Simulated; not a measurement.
# Al2O3: a two-dimensional strain map

This session takes Al2O3 and sets out to map the energy over biaxial and axial strain.

Computed with an electronic-structure code (DFT LDA, scalar-relativistic, plane waves, PAW, unless a step's input says otherwise).

## 1. Starting point

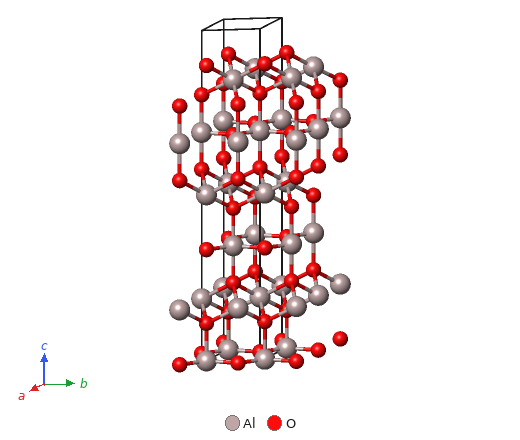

Start, viewed slightly off an axis; aluminium light grey, oxygen red. 2×2×1 cells are drawn. The cell drawn here is the conventional one.

As a file:

```cif
data_structure
_symmetry_space_group_name_H-M 'P 1'
_symmetry_Int_Tables_number 1
_cell_length_a 6.0215
_cell_length_b 6.0215
_cell_length_c 6.0215
_cell_angle_alpha 28.866
_cell_angle_beta 28.866
_cell_angle_gamma 28.866
_cell_volume 45.00
loop_
_atom_site_label
_atom_site_type_symbol
_atom_site_fract_x
_atom_site_fract_y
_atom_site_fract_z
_atom_site_occupancy
Al1 Al 0.80706 0.80706 0.80706 1
Al2 Al 0.30674 0.30674 0.30674 1
O1 O 0.97183 0.97183 0.97183 1
O2 O 0.41788 0.41788 0.41788 1
O3 O 0.19349 0.19349 0.19349 1
```

It goes back to an entry of the Materials Project, which need not be the stable form.

The cell is taken as given, not relaxed at this level.

## 2. Zero of energy

Reference values: F = -2699.3402 eV; pressure -3.91 GPa; largest force 0.019 eV/Å; gap on the mesh 4.22 eV. It was computed beforehand with the settings of the runs below.

## 3. The scan: a two-dimensional strain map

The cell is strained by p along both x and y and by q along z, with fractional coordinates fixed.

## 4. Point p = -0.080, q = -0.080

input.yaml reads:

```yaml
crystal:
  lattice:
    - [1.3807757882, 0.797191273, 5.3053766776]
    - [-1.3807757882, 0.797191273, 5.3053766776]
    - [0.0, -1.594382546, 5.3053766776]
  atoms:
    - { symbol: Al, position: [0.80706128, 0.80706128, 0.80706128] }
    - { symbol: Al, position: [0.30673961, 0.30673961, 0.30673961] }
    - { symbol: O, position: [0.97182741, 0.97182741, 0.97182741] }
    - { symbol: O, position: [0.41787587, 0.41787587, 0.41787587] }
    - { symbol: O, position: [0.19349481, 0.19349481, 0.19349481] }
basis:
  ecutwfc: 420
kpoints:
  mp_grid: { grid: [9, 9, 9] }
hamiltonian:
  xc: lda
scf:
  occupations: { method: gaussian, width: 0.05 }
output:
  forces: true
  stress: true
  eigenvalues: true
```

Standard output, cut to the lines that bear on the results:

```text
Warning: RAYON_NUM_THREADS=1 ignored (pool sized by the plan → 1); use --threads N
[...]
Pseudopotentials: kind: paw
Pseudopotential: Al, paw, valence charge 3, recommended cutoff 420 eV (normal), Al.paw
Pseudopotential: O, paw, valence charge 6, recommended cutoff 420 eV (normal), O.paw
Functional definition: SPW92
[...]
Crystal: 5 atoms, lattice volume = 35.039 Å³
Basis set: ecut = 420 eV, 677 PW (Γ), FFT grids on a1−a3, a2−a3, a3
Bands: 17, of which v1, the nominal top of the filled ones, is band 12 counted from 1 (11 counted from 0)
Symmetry: 6 space group operations
Space group: R3m (ITA 160), of the structure as read, at distance tolerance 3.3e-5 Å
k-points: 85 of 729 (time reversal used)
[...]
SCF iter   1: F=—  HF=-2697.304522 eV  |F-HF|=—  |Δ(HF+E_count)|=         —  Δρ=1.92e-2  dr2=9.91e-2  ethr=1.77e-3  ⟨swp⟩=6.4  Hψ=8900  notcnv=0
[...]
SCF iter   7: F=-2697.272137 eV  HF=-2697.272137 eV  |F-HF|=8.49e-9  |Δ(HF+E_count)|=   4.84e-8  Δρ=1.18e-5  dr2=1.85e-8  ethr=4.17e-10  ⟨swp⟩=5.3  Hψ=5065  notcnv=0
[...]
SCF converged after 7 iterations
Free energy (F): -2697.272137 eV
[...]
E sigma→0 (E₀):  -2697.272137 eV
Fermi energy:    14.467212 eV
[...]
--- Forces (eV/Å), atoms counted from 1 ---
  atom   1  Al     0.00000000    -0.00000000    -0.12041483
  atom   2  Al     0.00000000     0.00000000    -0.10583839
  atom   3  O      0.00000000     0.00000000    -0.05966958
  atom   4  O      0.00000000     0.00000000    -0.60891845
  atom   5  O      0.00000000    -0.00000000     0.89483454
[...]
--- Stress (GPa, compression-positive) ---
       93.298835       0.000000       0.000000
        0.000000      93.298835       0.000000
        0.000000       0.000000      76.330751
  P = ⅓ Tr σ = 87.6428 GPa (876.428 kbar)
--- Band table (eV; the first three rows and the last of 85) ---
  k-point 0: bands = ["-10.5416", "-8.0949", "-6.7637", "5.0541", "5.6277", "6.5088", "6.5088", "8.4025", "8.4025", "9.7732", "9.7732", "11.1949", "17.7395", "20.1165", "21.1214", "25.4430"]
[...]
```

It took 6.4 s on 1 thread of an Arm CPU, shared host; peak memory 0.31 GiB.

## 5. p = -0.080, q = 0.000

Changes to input.yaml since step 4:

```diff
@@ -2,5 +2,5 @@
   lattice:
-    - [1.3807757882, 0.797191273, 5.3053766776]
-    - [-1.3807757882, 0.797191273, 5.3053766776]
-    - [0.0, -1.594382546, 5.3053766776]
+    - [1.3807757882, 0.797191273, 5.76671378]
+    - [-1.3807757882, 0.797191273, 5.76671378]
+    - [0.0, -1.594382546, 5.76671378]
   atoms:
```

Standard output, cut to the lines that bear on the results:

```text
Warning: RAYON_NUM_THREADS=1 ignored (pool sized by the plan → 1); use --threads N
[...]
Pseudopotentials: kind: paw
Pseudopotential: Al, paw, valence charge 3, recommended cutoff 420 eV (normal), Al.paw
Pseudopotential: O, paw, valence charge 6, recommended cutoff 420 eV (normal), O.paw
Functional definition: SPW92
[...]
Crystal: 5 atoms, lattice volume = 38.086 Å³
Basis set: ecut = 420 eV, 727 PW (Γ), FFT grids on a1−a3, a2−a3, a3
Bands: 17, of which v1, the nominal top of the filled ones, is band 12 counted from 1 (11 counted from 0)
Symmetry: 6 space group operations
Space group: R3m (ITA 160), of the structure as read, at distance tolerance 3.4e-5 Å
k-points: 85 of 729 (time reversal used)
[...]
SCF iter   1: F=—  HF=-2698.117383 eV  |F-HF|=—  |Δ(HF+E_count)|=         —  Δρ=1.66e-2  dr2=8.57e-2  ethr=1.77e-3  ⟨swp⟩=6.1  Hψ=8643  notcnv=0
[...]
SCF iter   7: F=-2698.089854 eV  HF=-2698.089854 eV  |F-HF|=3.56e-9  |Δ(HF+E_count)|=   1.01e-7  Δρ=9.88e-6  dr2=1.30e-8  ethr=4.17e-10  ⟨swp⟩=3.0  Hψ=5532  notcnv=0
[...]
SCF converged after 7 iterations
Free energy (F): -2698.089854 eV
[...]
E sigma→0 (E₀):  -2698.089854 eV
Fermi energy:    12.692478 eV
[...]
--- Forces (eV/Å), atoms counted from 1 ---
  atom   1  Al     0.00000000     0.00000000    -0.38086672
  atom   2  Al     0.00000000    -0.00000000     0.24994196
  atom   3  O      0.00000000     0.00000000    -0.08996837
  atom   4  O      0.00000000     0.00000000    -0.93098202
  atom   5  O     -0.00000000    -0.00000000     1.15184137
[...]
--- Stress (GPa, compression-positive) ---
       72.943130       0.000000       0.000000
        0.000000      72.943130       0.000000
        0.000000       0.000000      14.537330
  P = ⅓ Tr σ = 53.4745 GPa (534.745 kbar)
--- Band table (eV; the first three rows and the last of 85) ---
  k-point 0: bands = ["-11.5483", "-9.3178", "-7.5979", "3.9568", "4.0591", "4.7641", "4.7641", "7.9428", "7.9428", "9.0014", "9.0014", "9.6435", "15.7414", "18.8343", "19.2016", "23.9765"]
[...]
```

Wall time 7 s (1 thread of an Arm CPU, shared host); peak memory 0.32 GiB.

## 6. At p = -0.080, q = 0.080

Changes to input.yaml since step 5:

```diff
@@ -2,5 +2,5 @@
   lattice:
-    - [1.3807757882, 0.797191273, 5.76671378]
-    - [-1.3807757882, 0.797191273, 5.76671378]
-    - [0.0, -1.594382546, 5.76671378]
+    - [1.3807757882, 0.797191273, 6.2280508824]
+    - [-1.3807757882, 0.797191273, 6.2280508824]
+    - [0.0, -1.594382546, 6.2280508824]
   atoms:
```

Standard output, cut to the lines that bear on the results:

```text
[...]
SCF converged after 6 iterations
Free energy (F): -2697.967567 eV
[...]
E sigma→0 (E₀):  -2697.967567 eV
Fermi energy:    11.070789 eV
[...]
--- Forces (eV/Å), atoms counted from 1 ---
  atom   1  Al    -0.00000000     0.00000000    -0.48470349
  atom   2  Al     0.00000000     0.00000000     0.44730468
  atom   3  O      0.00000000     0.00000000    -0.13954587
  atom   4  O      0.00000000    -0.00000000    -0.37079839
  atom   5  O     -0.00000000    -0.00000000     0.54777584
[...]
--- Stress (GPa, compression-positive) ---
       60.549393       0.000000       0.000000
        0.000000      60.549393       0.000000
        0.000000       0.000000     -24.538527
  P = ⅓ Tr σ = 32.1868 GPa (321.868 kbar)
--- Band table (eV; the first three rows and the last of 85) ---
  k-point 0: bands = ["-12.9532", "-9.9476", "-8.2260", "2.4198", "3.0237", "3.0237", "3.2542", "7.6278", "7.6278", "8.2789", "8.4714", "8.4714", "13.6698", "17.5092", "17.8973", "21.1357"]
[...]
```

Wall time 6.3 s (1 thread of an Arm CPU, shared host); peak memory 0.32 GiB.

## 7. At p = 0.000, q = -0.080

Changes to input.yaml since step 6:

```diff
@@ -2,5 +2,5 @@
   lattice:
-    - [1.3807757882, 0.797191273, 6.2280508824]
-    - [-1.3807757882, 0.797191273, 6.2280508824]
-    - [0.0, -1.594382546, 6.2280508824]
+    - [1.500843248, 0.8665122532, 5.3053766776]
+    - [-1.500843248, 0.8665122532, 5.3053766776]
+    - [0.0, -1.7330245065, 5.3053766776]
   atoms:
```

Standard output, cut to the lines that bear on the results:

```text
[...]
SCF converged after 6 iterations
Free energy (F): -2699.010095 eV
[...]
E sigma→0 (E₀):  -2699.010095 eV
Fermi energy:    11.021974 eV
[...]
--- Forces (eV/Å), atoms counted from 1 ---
  atom   1  Al     0.00000000    -0.00000000     0.34455241
  atom   2  Al     0.00000000     0.00000000    -0.35445619
  atom   3  O      0.00000000     0.00000000    -0.06663452
  atom   4  O      0.00000000    -0.00000000     0.75179227
  atom   5  O      0.00000000     0.00000000    -0.67526087
[...]
--- Stress (GPa, compression-positive) ---
        6.819302       0.000000       0.000000
        0.000000       6.819302      -0.000000
        0.000000      -0.000000      37.424059
  P = ⅓ Tr σ = 17.0209 GPa (170.209 kbar)
--- Band table (eV; the first three rows and the last of 85) ---
  k-point 0: bands = ["-11.4231", "-9.0961", "-8.3983", "3.2496", "4.2764", "4.9779", "4.9779", "6.0215", "6.0215", "7.2248", "7.2248", "8.7306", "13.3134", "16.4359", "17.0551", "20.9388"]
[...]
```

Run time: 5.7 s. Hardware: 1 thread of an Arm CPU, shared host; peak memory 0.32 GiB.

## 8. Point p = 0.000, q = 0.080

Changes to input.yaml since step 7:

```diff
@@ -2,5 +2,5 @@
   lattice:
-    - [1.500843248, 0.8665122532, 5.3053766776]
-    - [-1.500843248, 0.8665122532, 5.3053766776]
-    - [0.0, -1.7330245065, 5.3053766776]
+    - [1.500843248, 0.8665122532, 6.2280508824]
+    - [-1.500843248, 0.8665122532, 6.2280508824]
+    - [0.0, -1.7330245065, 6.2280508824]
   atoms:
```

Standard output, cut to the lines that bear on the results:

```text
Warning: RAYON_NUM_THREADS=1 ignored (pool sized by the plan → 1); use --threads N
[...]
Pseudopotentials: kind: paw
Pseudopotential: Al, paw, valence charge 3, recommended cutoff 420 eV (normal), Al.paw
Pseudopotential: O, paw, valence charge 6, recommended cutoff 420 eV (normal), O.paw
Functional definition: SPW92
[...]
Crystal: 5 atoms, lattice volume = 48.597 Å³
Basis set: ecut = 420 eV, 915 PW (Γ), FFT grids on a1−a3, a2−a3, a3
Bands: 17, of which v1, the nominal top of the filled ones, is band 12 counted from 1 (11 counted from 0)
Symmetry: 6 space group operations
Space group: R3m (ITA 160), of the structure as read, at distance tolerance 3.6e-5 Å
k-points: 85 of 729 (time reversal used)
[...]
SCF iter   1: F=—  HF=-2698.965657 eV  |F-HF|=—  |Δ(HF+E_count)|=         —  Δρ=1.51e-2  dr2=1.06e-1  ethr=1.77e-3  ⟨swp⟩=5.6  Hψ=8264  notcnv=0
[...]
SCF iter   6: F=-2698.933875 eV  HF=-2698.933875 eV  |F-HF|=5.58e-9  |Δ(HF+E_count)|=   7.48e-9  Δρ=4.96e-6  dr2=7.80e-9  ethr=2.97e-10  ⟨swp⟩=2.4  Hψ=4946  notcnv=0
[...]
SCF converged after 6 iterations
Free energy (F): -2698.933875 eV
[...]
E sigma→0 (E₀):  -2698.933875 eV
Fermi energy:    8.250451 eV
[...]
--- Forces (eV/Å), atoms counted from 1 ---
  atom   1  Al     0.00000000     0.00000000    -0.20232758
  atom   2  Al     0.00000000    -0.00000000     0.19562230
  atom   3  O      0.00000000    -0.00000000     0.01586016
  atom   4  O      0.00000000    -0.00000000     0.22440295
  atom   5  O      0.00000000     0.00000000    -0.23355773
[...]
--- Stress (GPa, compression-positive) ---
       -8.770301       0.000000      -0.000000
        0.000000      -8.770301       0.000000
       -0.000000       0.000000     -29.768818
  P = ⅓ Tr σ = -15.7698 GPa (-157.698 kbar)
--- Band table (eV; the first three rows and the last of 85) ---
  k-point 0: bands = ["-13.1406", "-11.0149", "-9.6961", "1.7899", "1.8005", "2.1518", "2.1518", "5.2578", "5.2578", "5.9654", "5.9654", "6.3835", "10.1174", "13.5186", "14.0869", "18.4451"]
[...]
```

Wall time 6.7 s (1 thread of an Arm CPU, shared host); peak memory 0.33 GiB.

## 9. At p = 0.080, q = -0.080

Changes to input.yaml since step 8:

```diff
@@ -2,5 +2,5 @@
   lattice:
-    - [1.500843248, 0.8665122532, 6.2280508824]
-    - [-1.500843248, 0.8665122532, 6.2280508824]
-    - [0.0, -1.7330245065, 6.2280508824]
+    - [1.6209107078, 0.9358332335, 5.3053766776]
+    - [-1.6209107078, 0.9358332335, 5.3053766776]
+    - [0.0, -1.871666467, 5.3053766776]
   atoms:
```

Standard output, cut to the lines that bear on the results:

```text
Warning: RAYON_NUM_THREADS=1 ignored (pool sized by the plan → 1); use --threads N
[...]
Pseudopotentials: kind: paw
Pseudopotential: Al, paw, valence charge 3, recommended cutoff 420 eV (normal), Al.paw
Pseudopotential: O, paw, valence charge 6, recommended cutoff 420 eV (normal), O.paw
Functional definition: SPW92
[...]
Crystal: 5 atoms, lattice volume = 48.286 Å³
Basis set: ecut = 420 eV, 935 PW (Γ), FFT grids on a1−a3, a2−a3, a3
Bands: 17, of which v1, the nominal top of the filled ones, is band 12 counted from 1 (11 counted from 0)
Symmetry: 6 space group operations
Space group: R3m (ITA 160), of the structure as read, at distance tolerance 3.6e-5 Å
k-points: 85 of 729 (time reversal used)
[...]
SCF iter   1: F=—  HF=-2698.401597 eV  |F-HF|=—  |Δ(HF+E_count)|=         —  Δρ=1.60e-2  dr2=1.13e-1  ethr=1.77e-3  ⟨swp⟩=5.8  Hψ=8125  notcnv=0
[...]
SCF iter   6: F=-2698.369140 eV  HF=-2698.369140 eV  |F-HF|=1.67e-9  |Δ(HF+E_count)|=   7.89e-9  Δρ=3.17e-6  dr2=2.89e-9  ethr=3.17e-10  ⟨swp⟩=2.0  Hψ=4647  notcnv=0
[...]
SCF converged after 6 iterations
Free energy (F): -2698.369140 eV
[...]
E sigma→0 (E₀):  -2698.369140 eV
Fermi energy:    8.195401 eV
[...]
--- Forces (eV/Å), atoms counted from 1 ---
  atom   1  Al     0.00000000     0.00000000     0.78224004
  atom   2  Al     0.00000000    -0.00000000    -0.51952383
  atom   3  O      0.00000000     0.00000000    -0.24187027
  atom   4  O      0.00000000     0.00000000     1.28766086
  atom   5  O      0.00000000    -0.00000000    -1.30850558
[...]
--- Stress (GPa, compression-positive) ---
      -30.639952       0.000000       0.000000
        0.000000     -30.639952      -0.000000
        0.000000      -0.000000      12.658998
  P = ⅓ Tr σ = -16.2070 GPa (-162.070 kbar)
--- Band table (eV; the first three rows and the last of 85) ---
  k-point 0: bands = ["-12.1858", "-9.9740", "-9.8034", "1.6915", "3.0719", "3.7055", "3.7055", "4.1900", "4.1900", "5.3217", "5.3217", "6.6746", "9.7162", "13.6695", "13.8643", "17.3254"]
[...]
```

Run time: 6.1 s. Hardware: 1 thread of an Arm CPU, shared host; peak memory 0.33 GiB.

## 10. p = 0.080, q = 0.000

Changes to input.yaml since step 9:

```diff
@@ -2,5 +2,5 @@
   lattice:
-    - [1.6209107078, 0.9358332335, 5.3053766776]
-    - [-1.6209107078, 0.9358332335, 5.3053766776]
-    - [0.0, -1.871666467, 5.3053766776]
+    - [1.6209107078, 0.9358332335, 5.76671378]
+    - [-1.6209107078, 0.9358332335, 5.76671378]
+    - [0.0, -1.871666467, 5.76671378]
   atoms:
```

Standard output, cut to the lines that bear on the results:

```text
[...]
SCF converged after 6 iterations
Free energy (F): -2698.287292 eV
[...]
E sigma→0 (E₀):  -2698.287292 eV
Fermi energy:    7.053160 eV
[...]
--- Forces (eV/Å), atoms counted from 1 ---
  atom   1  Al    -0.00000000     0.00000000     0.31224028
  atom   2  Al     0.00000000    -0.00000000    -0.13125383
  atom   3  O      0.00000000    -0.00000000    -0.06493932
  atom   4  O     -0.00000000     0.00000000     0.30312736
  atom   5  O      0.00000000    -0.00000000    -0.41917928
[...]
--- Stress (GPa, compression-positive) ---
      -36.001244       0.000000       0.000000
        0.000000     -36.001244       0.000000
        0.000000       0.000000     -16.016260
  P = ⅓ Tr σ = -29.3396 GPa (-293.396 kbar)
--- Band table (eV; the first three rows and the last of 85) ---
  k-point 0: bands = ["-12.6398", "-11.0754", "-10.4793", "1.0477", "2.0975", "2.6517", "2.6517", "3.7695", "3.7695", "4.5625", "4.5625", "5.7107", "8.3956", "12.0341", "12.3000", "16.3423"]
[...]
```

Run time: 6.7 s. Hardware: 1 thread of an Arm CPU, shared host; peak memory 0.34 GiB.

## 11. At p = 0.080, q = 0.080

Changes to input.yaml since step 10:

```diff
@@ -2,5 +2,5 @@
   lattice:
-    - [1.6209107078, 0.9358332335, 5.76671378]
-    - [-1.6209107078, 0.9358332335, 5.76671378]
-    - [0.0, -1.871666467, 5.76671378]
+    - [1.6209107078, 0.9358332335, 6.2280508824]
+    - [-1.6209107078, 0.9358332335, 6.2280508824]
+    - [0.0, -1.871666467, 6.2280508824]
   atoms:
```

Standard output, cut to the lines that bear on the results:

```text
[...]
SCF converged after 6 iterations
Free energy (F): -2697.638030 eV
[...]
E sigma→0 (E₀):  -2697.638030 eV
Fermi energy:    5.955913 eV
[...]
--- Forces (eV/Å), atoms counted from 1 ---
  atom   1  Al     0.00000000     0.00000000     0.03590513
  atom   2  Al     0.00000000     0.00000000     0.06782063
  atom   3  O     -0.00000000     0.00000000     0.02196307
  atom   4  O      0.00000000     0.00000000     0.31448149
  atom   5  O      0.00000000    -0.00000000    -0.44017317
[...]
--- Stress (GPa, compression-positive) ---
      -37.658446       0.000000      -0.000000
        0.000000     -37.658446      -0.000000
        0.000000      -0.000000     -32.070400
  P = ⅓ Tr σ = -35.7958 GPa (-357.958 kbar)
--- Band table (eV; the first three rows and the last of 85) ---
  k-point 0: bands = ["-13.3262", "-11.8850", "-10.9789", "0.5203", "1.1868", "1.4882", "1.4882", "3.4551", "3.4551", "4.0523", "4.0523", "4.7928", "7.1190", "10.4864", "11.2522", "15.3242"]
[...]
```

Run time: 7.4 s. Hardware: 1 thread of an Arm CPU, shared host; peak memory 0.35 GiB.

## 12. Point p = -0.080, q = -0.040

Changes to input.yaml since step 11:

```diff
@@ -2,5 +2,5 @@
   lattice:
-    - [1.6209107078, 0.9358332335, 6.2280508824]
-    - [-1.6209107078, 0.9358332335, 6.2280508824]
-    - [0.0, -1.871666467, 6.2280508824]
+    - [1.3807757882, 0.797191273, 5.5360452288]
+    - [-1.3807757882, 0.797191273, 5.5360452288]
+    - [0.0, -1.594382546, 5.5360452288]
   atoms:
```

Standard output, cut to the lines that bear on the results:

```text
[...]
SCF converged after 7 iterations
Free energy (F): -2697.826990 eV
[...]
E sigma→0 (E₀):  -2697.826990 eV
Fermi energy:    13.575764 eV
[...]
--- Forces (eV/Å), atoms counted from 1 ---
  atom   1  Al     0.00000000    -0.00000000    -0.27587515
  atom   2  Al     0.00000000    -0.00000000     0.09878476
  atom   3  O      0.00000000    -0.00000000    -0.07051167
  atom   4  O      0.00000000     0.00000000    -0.93299686
  atom   5  O      0.00000000     0.00000000     1.18056946
[...]
--- Stress (GPa, compression-positive) ---
       81.881207       0.000000       0.000000
        0.000000      81.881207       0.000000
        0.000000       0.000000      41.780279
  P = ⅓ Tr σ = 68.5142 GPa (685.142 kbar)
--- Band table (eV; the first three rows and the last of 85) ---
  k-point 0: bands = ["-10.9915", "-8.7858", "-7.2104", "4.5203", "4.7782", "5.6402", "5.6402", "8.1517", "8.1517", "9.3510", "9.3510", "10.3968", "16.7547", "19.4239", "20.1172", "24.7244"]
[...]
```

Wall time 7 s (1 thread of an Arm CPU, shared host); peak memory 0.31 GiB.

## 13. The scan collected

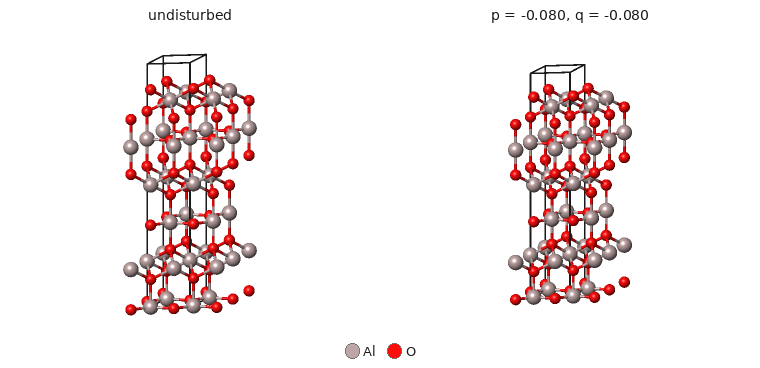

The undisturbed cell and the costliest point of the scan, at one scale, with neighbouring cells.

Energy above the undisturbed cell in meV/atom; points alike by symmetry are filled in, and a dash was not computed:

```csv
p \ q,-0.080,-0.040,0.000,0.040,0.080
-0.080,413.6,302.6,250.1,–,274.5
-0.040,–,–,–,–,–
0.000,66.0,–,0.0,–,81.3
0.040,–,–,–,–,–
0.080,194.2,–,210.6,–,340.4
```

Pressure in GPa:

| p \ q | -0.080 | -0.040 | 0.000 | 0.040 | 0.080 |
| --- | --- | --- | --- | --- | --- |
| -0.080 | 87.6 | 68.5 | 53.5 | – | 32.2 |
| -0.040 | – | – | – | – | – |
| 0.000 | 17.0 | – | -3.9 | – | -15.8 |
| 0.040 | – | – | – | – | – |
| 0.080 | -16.2 | – | -29.3 | – | -35.8 |

Gap on the mesh in eV:

```csv
p \ q,-0.080,-0.040,0.000,0.040,0.080
-0.080,6.54,6.36,6.10,–,5.20
-0.040,–,–,–,–,–
0.000,4.58,–,4.22,–,3.73
0.040,–,–,–,–,–
0.080,3.04,–,2.68,–,2.33
```

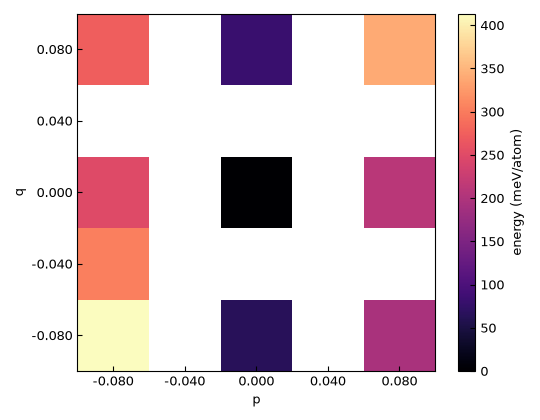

The energy map; blank cells were not computed.

## 14. Outcome

```
                         quantity                                        value
                    highest point  413.6 meV/atom at (p, q) = (-0.080, -0.080)
lowest point away from the origin             66.0 meV/atom at (0.000, -0.080)
```

The undisturbed cell is the lowest computed point. At |p| = |q| = 0.080, points where p and q have the same sign cost 377.0 meV/atom on average, those of opposite sign 234.4: stretching in the plane is cheaper with a contraction along z. The gap on the mesh runs from 2.33 to 6.54 eV over the map.
